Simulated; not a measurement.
Si₂W

Input

```
crystal:
  lattice:
    - [-1.6069, 1.6069, 3.91495]
    - [1.6069, -1.6069, 3.91495]
    - [1.6069, 1.6069, -3.91495]
  atoms:
    - { symbol: W, position: [0.0, 0.0, 0.0] }
    - { symbol: Si, position: [0.6653, 0.6653, 0.0] }
    - { symbol: Si, position: [0.3347, 0.3347, 0.0] }
hamiltonian:
  xc: pbe
  pseudopotentials: { kind: paw_fr }
magnetization:
  noncollinear: true
  spin_orbit: true
kpoints:
  mp_grid: { grid: [12, 12, 12] }
  band_path:
    path:
      - [[0.0, 0.0, 0.0], [0.0, 0.0, 0.5], [-0.084235521, 0.084235521, 0.5], [-0.2921177605, 0.2921177605, 0.2921177605], [0.0, 0.0, 0.0], [0.5, 0.5, -0.5], [0.2921177605, 0.7078822395, -0.2921177605], [0.0, 0.5, 0.0], [0.25, 0.25, 0.25], [0.5, 0.5, -0.084235521], [0.5, 0.5, -0.5]]
      - [[0.0, 0.0, 0.5], [0.25, 0.25, 0.25]]
    npoints: 14
scf:
  occupations: { method: fermi_dirac, width: 0.05 }
  n_extra_bands: 7
output:
  forces: true
  stress: true
  eigenvalues: true
  fatbands: false
  write_density: true
  write_potential: true
  elf: true
  volumetric_format: npy
```

Run with:

```sh
dft run input.yaml --threads 2 --pin off --max-ram 5632MiB --backend cpu --events-out ev --progress --plain --runs-dir out
```

Below, planes, directions and counts refer to the conventional cell (a = 3.21 Å, b = 3.21 Å, c = 7.83 Å, α = 90.00°, β = 90.00°, γ = 90.00°).

Space group I4/mmm; computed pressure about 3 GPa in this cell.

Method: Kohn-Sham DFT of a periodic cell, PBE, spin-orbit coupling, built-in PAW.

### What will maps of the valence pseudo-density and electron localisation function show?

Si–W (2.62 Å): the density is about 0.43 e/Å³ at the midpoint; the ELF peaks at about 0.75 in the valence shell of Si, 0.9 Å from its nucleus, and is about 0.45 at the midpoint.

### Does the calculation give a band gap?

It is metallic or semimetallic at this level of theory: no gap opens.

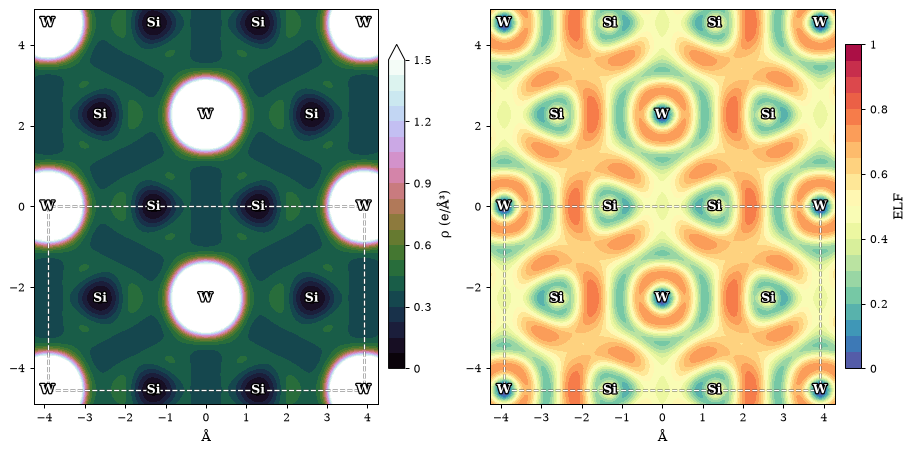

Computed valence pseudo-density and electron localisation function on the (110) plane of the conventional cell, in this order. 

In a PAW calculation such maps are meaningful between the atoms, not at the nuclei.

The PBE band structure with spin-orbit coupling behind this (3 atoms in its input) took 39 s (wall time) on 2 threads of Arm Neoverse V2, with a peak memory of 0.67 GiB. The host was shared, so the time is rough. The program was a development build.
